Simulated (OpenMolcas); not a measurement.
## Run report: Cu²⁺, multiconfigurational calculation

Cu²⁺, among 4 point charges of −1.5 e at 1.98 Å, tetrahedron (Td), whose field is part of the energies. Computed at this level: state-averaged SS-CASPT2, IPEA shift 0.25, imaginary shift 0.1 hartree, closed shells 3s 3p correlated, active space 9 electrons in the shell 3d, basis ANO-RCC-VDZP, DKH2 scalar Hamiltonian, spin-orbit coupling by RASSI with atomic mean-field integrals (OpenMolcas).

**Log (extracts)**
```
--- CASPT2 ---
Orbital specifications:
      -----------------------

      Symmetry species                           1
                                                 a
      Frozen orbitals                            5
      Inactive orbitals                          4
      Active orbitals                            5
      Secondary orbitals                        20
      Deleted orbitals                           0
      Number of basis functions                 34
Type of calculation                        SS-CASPT2
      Fock operator                              state-specific
      IPEA shift                                 0.25
      Real shift                                 0.00
      Imaginary shift                            0.10
      The input orbitals will be transformed to quasi-canonical
Reference energy:       -1655.4220961954
      E2 (Non-variational):      -0.5269946203
      Shift correction:          -0.0001235929
      E2 (Variational):          -0.5271182132
      Total energy:           -1655.9492144086
      Residual norm:              0.0000009425
      Reference weight:           0.93153
      Contributions to the CASPT2 correlation energy
      Active & Virtual Only:         -0.3024161984
      One Inactive Excited:          -0.1750600539
      Two Inactive Excited:          -0.0495183680
Reference energy:       -1655.4220961954
      E2 (Non-variational):      -0.5269063693
      Shift correction:          -0.0001233709
      E2 (Variational):          -0.5270297402
      Total energy:           -1655.9491259356
      Residual norm:              0.0000008661
      Reference weight:           0.93156
      Contributions to the CASPT2 correlation energy
      Active & Virtual Only:         -0.3023968864
      One Inactive Excited:          -0.1750069690
      Two Inactive Excited:          -0.0495025139
::    CASPT2 Root  1     Total energy:  -1655.94921441
::    CASPT2 Root  2     Total energy:  -1655.94912594
::    CASPT2 Root  3     Total energy:  -1655.94922120
::    CASPT2 Root  4     Total energy:  -1655.94350422
::    CASPT2 Root  5     Total energy:  -1655.94350548
```

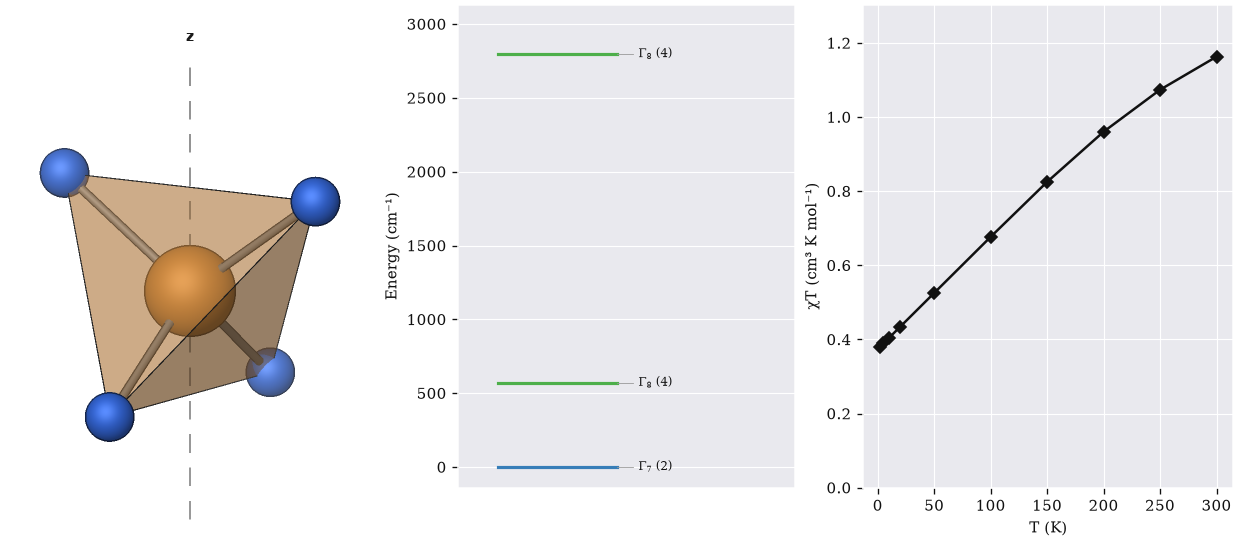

Figure 1. Cu²⁺ (3d⁹) among 4 point charges of −1.5 e at 1.98 Å, arranged as: tetrahedron (Td), with its levels and susceptibility. Labels give the representation in O, Td, D4 or D3 as the site allows (double group for half-integer spin) where it could be assigned and, in brackets, the degeneracy; spin-free states, where drawn, share the zero of the spin-orbit levels. Powder susceptibility by Van Vleck's formula. The ground level is Γ₇, a Kramers doublet, 100 % from states of spin multiplicity 2. Its principal g values are 2.00, 2.00 and 2.00, isotropic. The next level lies at 570 cm⁻¹ (Γ₈). χT is 0.380 cm³ K mol⁻¹ at 2 K and 1.16 at 300 K, an effective moment of 3.05 μB.

**Input**
```
&GATEWAY
Coord
1

Cu 0.0 0.0 0.0
Basis=ANO-RCC-VDZP
Group=NoSym
NoMove
AngMom=0.0 0.0 0.0
AMFI
XField
4 Angstrom 0
1.143154 1.143154 1.143154 -1.500000
1.143154 -1.143154 -1.143154 -1.500000
-1.143154 1.143154 -1.143154 -1.500000
-1.143154 -1.143154 1.143154 -1.500000
&SEWARD
&RASSCF
FileOrb=start.orb
Symmetry=1
Spin=2
nActEl=9 0 0
Inactive=9
Ras2=5
CIRoot=5 5 1
SDav=5
CIMx=300
Iter=120 100
PrWF=0.3
OrbListing=Nothing
MaxOrb=0
>>> COPY $Project.JobIph JOB001
&RASSI
NrOfJobIphs=1 5
1 2 3 4 5
IphNames
JOB001
EJob
SpinOrbit
DIPRint=1.0
SOCoupling=1000.0
Subsets=2
Property=9
'ANGMOM' 1 'ANGMOM' 2 'ANGMOM' 3 'MLTPL  1' 1 'MLTPL  1' 2 'MLTPL  1' 3
'AMFI' 1 'AMFI' 2 'AMFI' 3
SOProperty=3
'ANGMOM' 1 'ANGMOM' 2 'ANGMOM' 3
>>> COPY JOB001 $Project.JobIph
&CASPT2
Multistate=5 1 2 3 4 5
NoMult
Frozen=5
IPEA=0.25
Imaginary=0.1
MaxIter=60
WThr=0.0 0.3 0.05
PrWF=0.5
NoMix
```

The file start.orb holds starting orbitals from an earlier step. A driver script formed the levels outside the program, from RASSI's spin-orbit matrix and the CASPT2 energies (for multi-state variants, the effective Hamiltonian), averaged over the components of each term or state. The log and the time are those of the CASPT2 step.

Launched with:
```bash
OMP_NUM_THREADS=1 MOLCAS_MEM=1689 MOLCAS_PROJECT=a pymolcas a.inp > a.log  # once for each step of the input, in one work folder
```

**Key numbers**

- outcome: converged
- energy of the lowest spin-free term: −1655.94919 hartree
- energy of the lowest spin-orbit level: −1655.95305 hartree
- CASPT2 correlation energy: −0.5271 hartree
- largest spread among components of a term: 20.9 cm⁻¹
- lowest reference weight: 0.932
- hardware: 1 thread of Intel Xeon @ 2.50GHz (Skylake/Cascade Lake), 12 GiB of memory available, shared host
- wall time: 0.97 s

**Remarks**

Limits: point charges lack covalency, field too small at true ligand charges.
